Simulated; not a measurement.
# Atomic motion in the optical modes of SrCl₂

SrCl₂ (space group Fm3̄m, No. 225), with a = 6.799 Å. The arrows show how the atoms move in one of the vibrations at the zone centre; half a period later all arrows turn round. Modes computed with LDA by linear response (a plane-wave cutoff of 420 eV and 6 × 6 × 6 k-points), at the computed lattice constants.

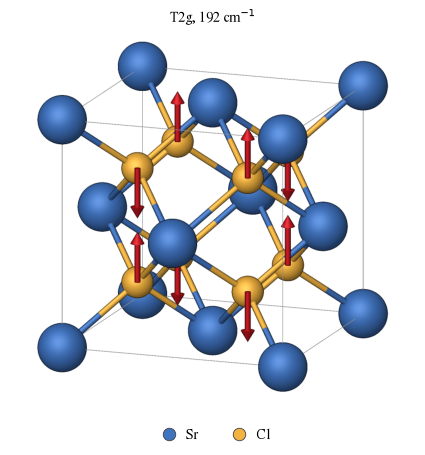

The T2g mode at 192 cm⁻¹ is threefold, so the motion can also point elsewhere; in it the Sr atom stays at rest and the Cl atoms move. It absorbs no infrared light.

Measured cost: 14 s on 4 threads of Arm Neoverse N1, shared host (DFPT phonons, LDA, SrCl2, 3 atoms, k-mesh 6×6×6, cutoff 420 eV).
